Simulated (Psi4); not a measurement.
# r2SCAN/def2-TZVPP run of CH2S (methanethial)

Aim: the vertical singlet–triplet gap of CH2S (methanethial) at r2SCAN/def2-TZVPP, from 2 runs. 

Program for the calculation: Psi4 1.11.

2 further runs of the same task are left out: 2 set aside as unsound or not needed.

**What was measured.**

NIST CCCBDB quotes, for the gas: dipole moment 1.65 D.

The runs below are set against these values where they give the same quantity.

### 1 The system as given

CH2S has 4 atoms, charge 0, and is taken as a singlet. As SMILES, `C=S`. The coordinates come from a PBE0-D4/def2-TZVP relaxation.

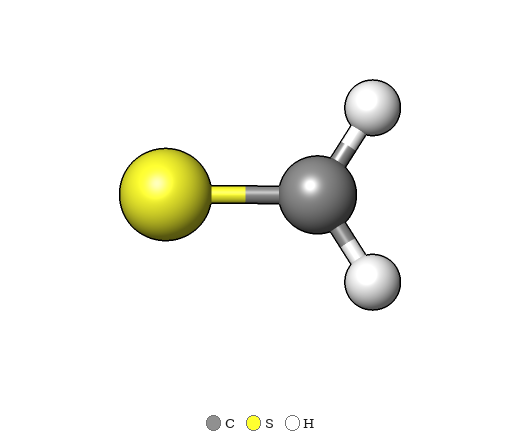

Viewed from a chosen angle; carbon grey, sulfur yellow, hydrogen white.

### 2 Energy and forces at r2SCAN/def2-TZVPP

File ch2s.inp:

```
memory 2.2 GB

molecule geom {
  0 1
  C
  S 1 r2
  H 1 r3 2 a3
  H 1 r4 3 a4 2 d4

  r2 = 1.599279
  r3 = 1.090413
  a3 = 122.18204
  r4 = 1.090405
  a4 = 115.63508
  d4 = -179.99877
  symmetry c1
  no_reorient
  no_com
}

set {
  basis                def2-TZVPP
  puream               true
  e_convergence        1e-09
  d_convergence        1e-08
  scf_type             pk
  dft_radial_points    99
  dft_spherical_points 590
}

e, wfn = gradient('r2scan', return_wfn=True)
oeprop(wfn, 'MAYER_INDICES', 'QUADRUPOLE', 'MULLIKEN_CHARGES')
```

The run is started by

```sh
$ psi4 -i ch2s.inp -o ch2s.out -n 1
```

ch2s.out:

```text
[...]
  Running in c1 symmetry.
[...]
  Nuclear repulsion =   45.028293784672748
[...]
  Multiplicity = 1
[...]
  Nalpha       = 12
  Nbeta        = 12
[...]
    Number of basis functions: 101
[...]
   @RKS iter   1:  -437.16979689732256   -6.56726e-02   7.39027e-03 ADIIS/DIIS
[...]
   @RKS iter  10:  -437.43397810543513   -1.12550e-11   3.80474e-09 DIIS
[...]
    Orbital Energies [Eh]
    ---------------------
    Doubly Occupied:
       1A    -88.535745     2A    -10.108894     3A     -7.849602
       4A     -5.795497     5A     -5.792690     6A     -5.784693
       7A     -0.769170     8A     -0.571519     9A     -0.435906
      10A     -0.372618    11A     -0.307853    12A     -0.208311
[...]
  @RKS Final Energy:  -437.43397810543513
   => Energetics <=
    Nuclear Repulsion Energy =             45.0282937846727478
    One-Electron Energy =                -691.5986175385719434
    Two-Electron Energy =                 240.9028076229795943
    DFT Exchange-Correlation Energy =     -31.7664619745155363
    Empirical Dispersion Energy =           0.0000000000000000
    VV10 Nonlocal Energy =                  0.0000000000000000
    Total Energy =                       -437.4339781054351306
[...]
  -Total Gradient:
     Atom            X                  Y                   Z
    ------   -----------------  -----------------  -----------------
       1       -0.000001669493    -0.000005262581     0.004052643381
       2        0.000000449571     0.000000613809    -0.004885521940
       3        0.000000609470     0.000055016561     0.000428228833
       4        0.000000610632    -0.000050363857     0.000430100171
[...]
 Multipole Moments:
 ------------------------------------------------------------------------------------
     Multipole            Electronic (a.u.)      Nuclear  (a.u.)        Total (a.u.)
 ------------------------------------------------------------------------------------
 L = 1.  Multiply by 2.5417464519 to convert [e a0] to [Debye]
 Dipole X            :         -0.0000131            0.0000189            0.0000058
 Dipole Y            :         -0.0000130            0.0000137            0.0000007
 Dipole Z            :          2.4236551           -3.1123324           -0.6886773
 Magnitude           :                                                    0.6886773
 L = 2.  Multiply by 1.3450342976 to convert [e a0^2] to [Debye ang]
 Quadrupole XX       :        -14.5360214            0.0000000          -14.5360214
 Quadrupole XY       :          0.0000754           -0.0000696            0.0000058
[...]
  Mulliken Charges: (a.u.)
   Center  Symbol    Alpha    Beta     Spin     Total
       1     C     3.03257  3.03257  0.00000 -0.06515
       2     S     8.06897  8.06897  0.00000 -0.13794
       3     H     0.44923  0.44923  0.00000  0.10154
       4     H     0.44923  0.44923  0.00000  0.10154
   Total alpha = 12.00000, Total beta = 12.00000, Total charge = -0.00000
  Mayer Bond Indices:
[...]
```

Run time: 72 s. Hardware: 1 thread of Intel Xeon at 2.50GHz (Skylake/Cascade Lake), shared host; peak memory 1.1 GiB.

### 3 The triplet: a single-point energy at U-r2SCAN/def2-TZVPP

File calc.in:

```
memory 2200 MB

molecule molecule1 {
  0 3
  C     -0.18160268    -0.06338141    -0.07594809
  S      2.47249876     0.86273556     1.03388806
  H     -1.83692718    -0.33502954     1.12075877
  H     -0.45395001    -0.46432461    -2.07869874
  units au
  symmetry c1
  no_reorient
  no_com
}

set basis def2-TZVPP
set reference uks
set puream true
set e_convergence 1e-09
set d_convergence 1e-08
set scf_type pk
set dft_radial_points 99
set dft_spherical_points 590
set maxiter 100

energy("r2scan")
print_variables()
```

The run is started by

```sh
$ psi4 -n 1 calc.in calc.out
```

calc.out:

```text
[...]
  Running in c1 symmetry.
[...]
  Nuclear repulsion =   45.028301976666789
[...]
  Multiplicity = 3
[...]
  Nalpha       = 13
  Nbeta        = 11
[...]
    Number of basis functions: 101
[...]
   @UKS iter   1:  -437.04234675777559    6.17790e-02   8.24305e-03 DIIS/ADIIS
[...]
   @UKS iter  12:  -437.37659601177984   -6.08225e-12   7.28600e-09 DIIS
[...]
   @S^2 Observed:                2.011719276E+00
[...]
    Orbital Energies [Eh]
    ---------------------
    Alpha Occupied:
       1A    -88.573492     2A    -10.055891     3A     -7.883486
       4A     -5.835012     5A     -5.824745     6A     -5.822314
       7A     -0.788025     8A     -0.583476     9A     -0.436482
      10A     -0.386075    11A     -0.323465    12A     -0.276546
      13A     -0.151494
    Alpha Virtual:
      14A      0.040008    15A      0.099733    16A      0.102600
      17A      0.148151    18A      0.202537    19A      0.220981
      20A      0.240786    21A      0.268620    22A      0.291356
      23A      0.291646    24A      0.311880    25A      0.319628
[...]
  @UKS Final Energy:  -437.37659601177984
   => Energetics <=
    Nuclear Repulsion Energy =             45.0283019766667891
    One-Electron Energy =                -691.3100956990588202
    Two-Electron Energy =                 240.7067084496113125
    DFT Exchange-Correlation Energy =     -31.8015107389990632
    Empirical Dispersion Energy =           0.0000000000000000
    VV10 Nonlocal Energy =                  0.0000000000000000
    Total Energy =                       -437.3765960117798386
[...]
 Multipole Moments:
 ------------------------------------------------------------------------------------
     Multipole            Electronic (a.u.)      Nuclear  (a.u.)        Total (a.u.)
 ------------------------------------------------------------------------------------
 L = 1.  Multiply by 2.5417464519 to convert [e a0] to [Debye]
 Dipole X            :        -36.4261126           36.1794869           -0.2466257
 Dipole Y            :        -12.7101748           12.6241263           -0.0860484
 Dipole Z            :        -15.2317089           15.1285804           -0.1031285
 Magnitude           :                                                    0.2808275
[...]
```

Wall time 92 s (1 thread of Intel Xeon at 2.50GHz (Skylake/Cascade Lake), shared host); peak memory 1.1 GiB.

### 4 What came out

At r2SCAN/def2-TZVPP:

| quantity | value |
| --- | --- |
| singlet: total energy | -437.43398 Eh |
| singlet: dipole moment | 1.75 D |
| singlet: HOMO energy | -5.67 eV |
| singlet: LUMO energy | -3.40 eV |
| singlet: HOMO–LUMO gap | 2.27 eV |
| singlet: largest force on an atom | 0.251 eV/Å |
| triplet: total energy | -437.37660 Eh |
| triplet: dipole moment | 0.71 D |
| triplet: HOMO energy (highest over α and β) | -4.12 eV |
| triplet: ⟨S²⟩ | 2.012 |
| vertical energy of the triplet above the singlet | 1.561 eV |

What this shows: At this shape the triplet lies 1.56 eV (151 kJ/mol) above the singlet. The largest force (singlet) is 0.25 eV/Å: the shape isn't a stationary point for this species at this level. At r2SCAN/def2-TZVPP: The measured dipole moment is 1.65 D (NIST CCCBDB); the computed value is 0.10 D (6 %) too high.
